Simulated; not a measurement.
# Charge states of H_O in Al₂O₃

H on an O site (H_O) in Al₂O₃ (R3̄c), in a supercell of 80 atoms, by HSE06. Formation energies are given with chemical potentials of the pure elements. For O that is the O-rich limit. Other conditions shift all charge states alike, by an amount that depends on the compounds of H too. The solid line is the lowest formation energy, dotted lines continue each charge state, and the slope is the charge.

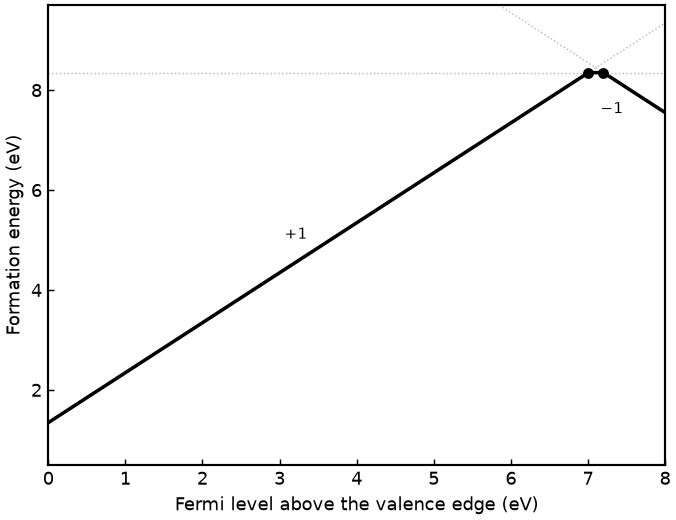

From the valence edge to the conduction edge the lowest charge state goes +1 → 0 → −1. The transition levels are ε(+1/0) = 7.01 eV and ε(0/−1) = 7.20 eV, counted from the valence edge.

Charge states from +2 to −1 were run. In charge state +2 carriers would sit in a band of the host, so it is left out. The corrections for finite cell size reach 0.32 eV. The gap is 8.00 eV in HSE06; for gaps this wide it too falls short as a rule. The chemical potential of H is that of the pure element; where a compound with the host's elements holds it more firmly, the true limit is lower, which raises all these energies alike and leaves the levels alone.

Values given without a source come from calculations.

Wall times in the study that this comes from, which may hold more runs than are used here, all on 8 threads of Arm Neoverse V2, shared host:

| run | level | formula | atoms | charge | k-mesh | cutoff | wall time |
| --- | --- | --- | --- | --- | --- | --- | --- |
| relaxation of atoms, from a saved state | HSE06 | Al32HO47 | 80 | -1 | 1×1×1 | 420 eV | 3.2 min |
| relaxation of atoms, from a saved state | HSE06, spin-polarised | Al32HO47 | 80 | 0 | 1×1×1 | 420 eV | 5.2 min |
| relaxation of atoms, from a saved state | HSE06 | Al32HO47 | 80 | +1 | 1×1×1 | 420 eV | 89 s |
| relaxation of atoms, from a saved state | HSE06, spin-polarised | Al32HO47 | 80 | +2 | 1×1×1 | 420 eV | 8.1 min |
| relaxation of atoms | HSE06 | Al2O3 | 10 | 0 | 2×2×2 | 420 eV | 3 s |
| SCF, from a saved state | HSE06 | Al32HO47 | 80 | -1 | 1×1×1 | 420 eV | 1.8 min |
| SCF and fields at the nuclei, from a saved state | HSE06, spin-polarised | Al32HO47 | 80 | 0 | 1×1×1 | 420 eV | 4.4 min |
| SCF, from a saved state | HSE06 | Al32HO47 | 80 | +1 | 1×1×1 | 420 eV | 1.8 min |
| SCF and fields at the nuclei, from a saved state | HSE06, spin-polarised | Al32HO47 | 80 | +2 | 1×1×1 | 420 eV | 16 min |
| SCF and bands | HSE06 | Al2O3 | 10 | 0 | 2×2×2 | 420 eV | 11 min |
| place-levels (post-processing) | HSE06 | Al32HO47 | 80 | 0 | – | – | 0.24 s |

Each time is that of one step. Some steps read the files of earlier runs, which need not all be listed here.
